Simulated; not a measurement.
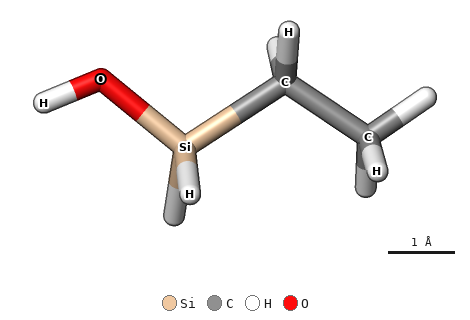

*The input geometry (stick view, seen at a tilt).*

Geometry relaxation of C₂H₈OSi

System: C₂H₈OSi.
Method: RKS PBE0-D4/def2-TZVP.

Figures and captions count atoms from 1; the log counts them from 0 in places.

## Input
```yaml
crystal:
  periodic: [false, false, false]
  atoms:
    - {symbol: Si, position_ang: [-1.062045, 0.571761, 0.221181]}
    - {symbol: C, position_ang: [0.472855, -0.202008, -0.493061]}
    - {symbol: C, position_ang: [0.569961, -0.038942, -2.008063]}
    - {symbol: H, position_ang: [-2.285712, -0.035898, -0.381055]}
    - {symbol: H, position_ang: [-1.103014, 2.033337, -0.081124]}
    - {symbol: O, position_ang: [-1.027213, 0.315126, 1.854186]}
    - {symbol: H, position_ang: [1.341799, 0.246116, 0.000418]}
    - {symbol: H, position_ang: [0.480285, -1.261823, -0.217113]}
    - {symbol: H, position_ang: [0.587408, 1.015037, -2.298219]}
    - {symbol: H, position_ang: [1.478027, -0.500643, -2.402779]}
    - {symbol: H, position_ang: [-0.279356, -0.502513, -2.517100]}
    - {symbol: H, position_ang: [-1.754362, 0.654829, 2.376321]}
basis:
  gaussian: {orbitals: def2-TZVP}
hamiltonian: {xc: pbe0, dispersion: d4}
relax: {f_tol: 0.005, max_steps: 200}
```

Machine: 8 threads of AMD EPYC, 31 GiB of memory available, shared host.

Run as:
```bash
dft run in.yaml --threads 8 --pin off --events-out ev --progress --plain --max-ram 19148MiB
```

## The program's output
```
Functional definition: PBE0
  name "PBE0"
  cite "Adamo & Barone, J. Chem. Phys. 110, 6158 (1999) doi:10.1063/1.478522"
  cite "Perdew, Burke & Ernzerhof, Phys. Rev. Lett. 77, 3865 (1996) doi:10.1103/PhysRevLett.77.3865"
  parent pbe
  parameter a = 0.25
  parameter kappa = 0.804
  parameter beta = 0.06672455060314922
  exchange = (1 - a)*pbe_x(kappa = kappa, mu = beta*pi^2/3) + a*exact_x
  correlation = pbe_c(beta = beta)
1131 factors; their error is unknown
mean field evaluation 1: about -12113.8112 eV, gradient 7.3e1 eV
mean field evaluation 2: about -12103.8467 eV, gradient 1.0e2 eV
mean field evaluation 4: about -12124.1841 eV, gradient 5.4e0 eV
mean field evaluation 8: about -12124.2436 eV, gradient 5.0e-2 eV
mean field evaluation 16: about -12124.2702 eV, gradient 1.1e-5 eV
mean field -12124.27015280 eV, -445.5587099898 hartree, gradient 1.1e-5 eV, S^2 0.000000; 0 other end points of the search recorded, 0 dependent functions left out
the calculation of the forces begins
reference -12124.27018489 eV, -445.5587111694 hartree; 21, 21 occupied and 157, 157 virtual orbitals, 1131 factors
relax step   1: F+E_penalty+E_count = -12124.44363052 eV  Δ(F+E_penalty+E_count) = +0.000e0 eV  max|allowed force component| = 7.658e-2 eV/Å  Δτ_max = 0.0000 Å  (27 SCF iters, accepted)
these checks for a lower state are left out or cut short: starts, cluster_reference, orbital_swaps, neighbouring_geometries, increment
1131 factors; their error is unknown
mean field -12124.27022483 eV, -445.5587126370 hartree, gradient 1.8e-5 eV, S^2 0.000000; 0 other end points of the search recorded, 0 dependent functions left out
the calculation of the forces begins
reference -12124.27025693 eV, -445.5587138167 hartree; 21, 21 occupied and 157, 157 virtual orbitals, 1131 factors
relax step   2: F+E_penalty+E_count = -12124.44370106 eV  Δ(F+E_penalty+E_count) = -7.055e-5 eV  max|allowed force component| = 3.318e-2 eV/Å  Δτ_max = 0.0016 Å  (30 SCF iters, accepted)
these checks for a lower state are left out or cut short: starts, cluster_reference, orbital_swaps, neighbouring_geometries, increment
1131 factors; their error is unknown
mean field -12124.27022427 eV, -445.5587126165 hartree, gradient 1.8e-5 eV, S^2 0.000000; 0 other end points of the search recorded, 0 dependent functions left out
the calculation of the forces begins
reference -12124.27025637 eV, -445.5587137960 hartree; 21, 21 occupied and 157, 157 virtual orbitals, 1131 factors
relax step   3: F+E_penalty+E_count = -12124.44371855 eV  Δ(F+E_penalty+E_count) = -1.749e-5 eV  max|allowed force component| = 1.496e-3 eV/Å  Δτ_max = 0.0009 Å  (31 SCF iters, accepted)
1131 factors; their error is unknown
mean field evaluation 32: about -12124.2445 eV, gradient 3.8e-1 eV
```

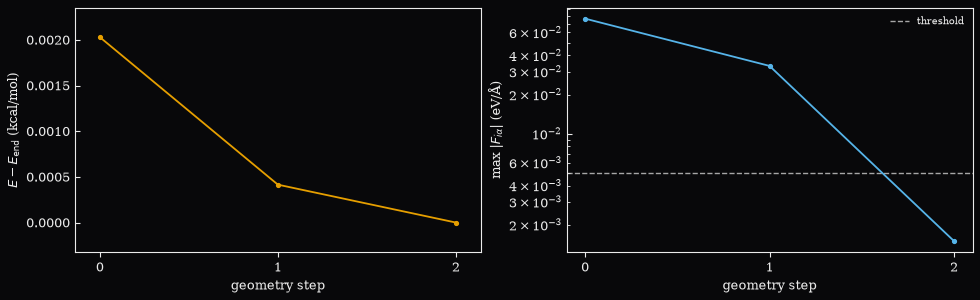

*Progress of the relaxation, step by step (the first geometry is step 0 here and step 1 in the log).*

The energy falls by next to nothing (0.0 kcal/mol) in 2 geometry steps. The largest force component goes from 0.077 to 0.0015 eV/Å. No atom moves by more than 0.005 Å after the best rigid fit.

```
mean field -12124.27022427 eV, -445.5587126165 hartree, gradient 1.8e-5 eV, S^2 0.000000; 1 other end points of the search recorded, 0 dependent functions left out
the calculation of the forces begins
reference -12124.27025637 eV, -445.5587137960 hartree; 21, 21 occupied and 157, 157 virtual orbitals, 1131 factors
Total energy: -12124.44375065 eV, -445.5650895931 hartree
Atom 0 at    -1.062227     0.571531     0.223015 Å, force    -0.000044     0.000114    -0.000303 eV/Å
Atom 1 at     0.472422    -0.201860    -0.492919 Å, force     0.001186    -0.000488    -0.001496 eV/Å
Atom 2 at     0.570028    -0.038951    -2.007907 Å, force     0.000162    -0.000127     0.000467 eV/Å
Atom 3 at    -2.284977    -0.035711    -0.382156 Å, force    -0.000362    -0.000241    -0.000288 eV/Å
Atom 4 at    -1.102801     2.032735    -0.082478 Å, force     0.000016     0.000472    -0.000262 eV/Å
Atom 5 at    -1.026616     0.314853     1.854281 Å, force    -0.000787     0.000210     0.001415 eV/Å
Atom 6 at     1.341123     0.246818     0.000500 Å, force    -0.000023    -0.000235    -0.000029 eV/Å
Atom 7 at     0.479264    -1.261754    -0.217243 Å, force     0.000187     0.000132    -0.000030 eV/Å
Atom 8 at     0.587377     1.015022    -2.297955 Å, force    -0.000024     0.000064    -0.000003 eV/Å
Atom 9 at     1.478077    -0.500611    -2.402801 Å, force    -0.000042     0.000052    -0.000233 eV/Å
Atom 10 at    -0.279328    -0.502374    -2.516942 Å, force    -0.000072     0.000010    -0.000040 eV/Å
Atom 11 at    -1.753709     0.654682     2.376199 Å, force    -0.000198     0.000037     0.000801 eV/Å
Dipole moment:    -0.088566     0.051387    -0.005616 e Å
```

## Trajectory as extended XYZ (Å, eV, eV/Å), 3 frames, from step=1 to step=3
```
12
Properties=species:S:1:pos:R:3:forces:R:3 step=1 energy=-12124.44363
Si   -1.0620    0.5718    0.2212   -0.0075  -0.0069   0.0766
C     0.4729   -0.2020   -0.4931    0.0023  -0.0009  -0.0049
C     0.5700   -0.0389   -2.0081    0.0057  -0.0028  -0.0015
H    -2.2857   -0.0359   -0.3811    0.0005   0.0001  -0.0105
H    -1.1030    2.0333   -0.0811    0.0014   0.0019  -0.0103
O    -1.0272    0.3151    1.8542    0.0013   0.0046  -0.0365
H     1.3418    0.2461    0.0004   -0.0024   0.0052  -0.0013
H     0.4803   -1.2618   -0.2171   -0.0054  -0.0001  -0.0022
H     0.5874    1.0150   -2.2982   -0.0005  -0.0011   0.0009
H     1.4780   -0.5006   -2.4028    0.0005   0.0001  -0.0031
H    -0.2794   -0.5025   -2.5171    0.0006   0.0007   0.0011
H    -1.7544    0.6548    2.3763    0.0035  -0.0007  -0.0082
12
Properties=species:S:1:pos:R:3:forces:R:3 step=2 energy=-12124.44370
Si   -1.0623    0.5716    0.2227   -0.0030  -0.0032   0.0332
C     0.4722   -0.2017   -0.4931    0.0054  -0.0029  -0.0017
C     0.5702   -0.0390   -2.0082   -0.0014   0.0007   0.0012
H    -2.2850   -0.0358   -0.3821   -0.0014  -0.0001  -0.0010
H    -1.1027    2.0328   -0.0823   -0.0005   0.0015  -0.0009
O    -1.0269    0.3148    1.8551    0.0017   0.0032  -0.0288
H     1.3409    0.2469    0.0004    0.0003   0.0007   0.0000
H     0.4792   -1.2615   -0.2173   -0.0005  -0.0005  -0.0003
H     0.5877    1.0149   -2.2984   -0.0003  -0.0002   0.0000
H     1.4783   -0.5008   -2.4029    0.0002  -0.0002   0.0007
H    -0.2791   -0.5025   -2.5173    0.0000   0.0003   0.0000
H    -1.7539    0.6546    2.3771   -0.0005   0.0007  -0.0023
12
Properties=species:S:1:pos:R:3:forces:R:3 step=3 energy=-12124.44372
Si   -1.0622    0.5715    0.2230    0.0000   0.0001  -0.0003
C     0.4724   -0.2019   -0.4929    0.0012  -0.0005  -0.0015
C     0.5700   -0.0390   -2.0079    0.0002  -0.0001   0.0005
H    -2.2850   -0.0357   -0.3822   -0.0004  -0.0002  -0.0003
H    -1.1028    2.0327   -0.0825    0.0000   0.0005  -0.0003
O    -1.0266    0.3149    1.8543   -0.0008   0.0002   0.0014
H     1.3411    0.2468    0.0005    0.0000  -0.0002   0.0000
H     0.4793   -1.2618   -0.2172    0.0002   0.0001   0.0000
H     0.5874    1.0150   -2.2980    0.0000   0.0001   0.0000
H     1.4781   -0.5006   -2.4028    0.0000   0.0001  -0.0002
H    -0.2793   -0.5024   -2.5169   -0.0001   0.0000   0.0000
H    -1.7537    0.6547    2.3762   -0.0002   0.0000   0.0008
```

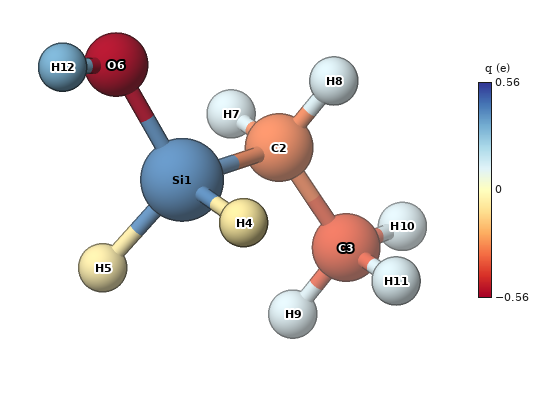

*Mulliken charges, as the colour of each atom (ball-and-stick view, seen at a tilt; atoms are numbered from 1 in the order of the input; Mulliken charges depend strongly on the basis).*

By element: Si +0.40, C −0.38 to −0.31, H −0.06 to +0.32 and O −0.53 e.

## Summary

- outcome: converged
- total energy: −12124.4438 eV
- mean-field energy: −12124.2703 eV
- dispersion energy: −0.1735 eV
- SCF solution under orbital rotations: stable
- largest force (length of the vector) at the end: 0.002 eV/Å
- dipole moment: 0.49 D
- wall time: 4.6 s (CPU time 30 s)
- peak memory: 0.6 GiB
